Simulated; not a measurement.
# Structure of Ta₂Si

Ta₂Si (space group I4/mcm, No. 140), a = 6.136 Å and c = 5.041 Å. This is the relaxed structure, by PBEsol.

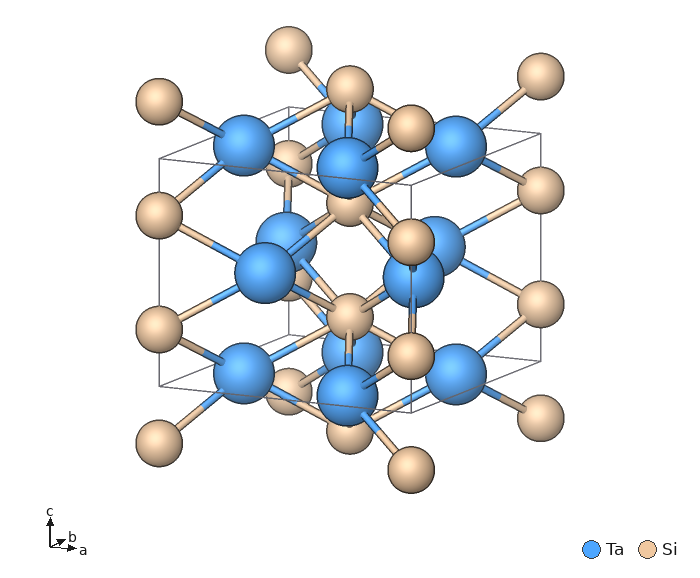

Thin lines mark the conventional cell. Atoms beyond the cell are drawn where they complete the neighbours of those inside.

Each Ta has four Si neighbours, 2.62 Å away. Each Si is bound to eight Ta. The bonds link all atoms into one three-dimensional net.

The conventional cell holds 4 formula units in 189.8 Å³, which makes a density of 13.65 g/cm³. The structure is taken as given: this run doesn't tell whether it is the form that the compound takes at room conditions.

The run (cell relaxation, PBEsol, Ta2Si, 6 atoms, k-mesh 8×8×8, cutoff 789.1 eV) took 42 s on 3 threads of Intel Xeon at 2.30GHz, shared host.
